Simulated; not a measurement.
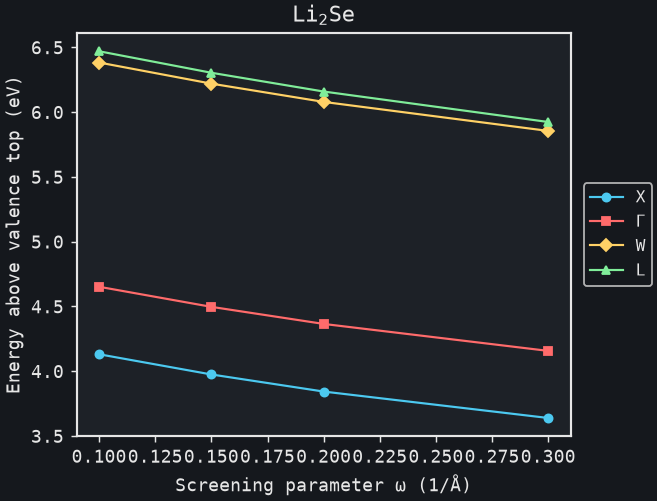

Lowest conduction level at each named k point, counted from the valence-band top at Γ.

System: antifluorite-type Li2Se, space group Fm-3m, 3 atoms in the primitive cell; cubic a = 6.005 Å. The screening parameter of a hybrid of HSE form with 25 % short-range exact exchange is varied; a larger ω cuts the exact exchange off at shorter range. Computed with an electronic-structure code: built-in PAW, no spin polarisation, no spin-orbit coupling, 4×4×4 k mesh, 420 eV cutoff.

Q: How does each level move from ω = 0.1 Å⁻¹ to ω = 0.3 Å⁻¹?

A: X falls by 0.49 eV, Γ falls by 0.49 eV, W falls by 0.53 eV and L falls by 0.55 eV.

Q: Which of these conduction levels is lowest, and does that change?

A: The lowest is the one at X, over the whole range, so among these points the gap stays indirect.

The values:
```csv
screening,X (eV),Γ (eV),W (eV),L (eV)
ω = 0.1 Å⁻¹,4.13,4.65,6.38,6.47
ω = 0.15 Å⁻¹,3.97,4.50,6.22,6.30
ω = 0.2 Å⁻¹,3.84,4.36,6.08,6.16
ω = 0.3 Å⁻¹,3.64,4.16,5.85,5.92
```

The k mesh is coarse, so the values aren't converged, least of all with exact exchange. The PAW data sets were made with another functional. Spin-orbit coupling is left out, which matters for Se.

Time and hardware: 4 timed runs behind this (inputs of 3 atoms) needed 6.3 to 6.5 s of wall time each, on 2 threads of Arm Neoverse V2. Launch command: `dft run input.yaml --threads 2 --pin off --max-ram 5632MiB --backend cpu --events-out ev --progress --plain --runs-dir out`. The hosts were shared, and the program was a development build.
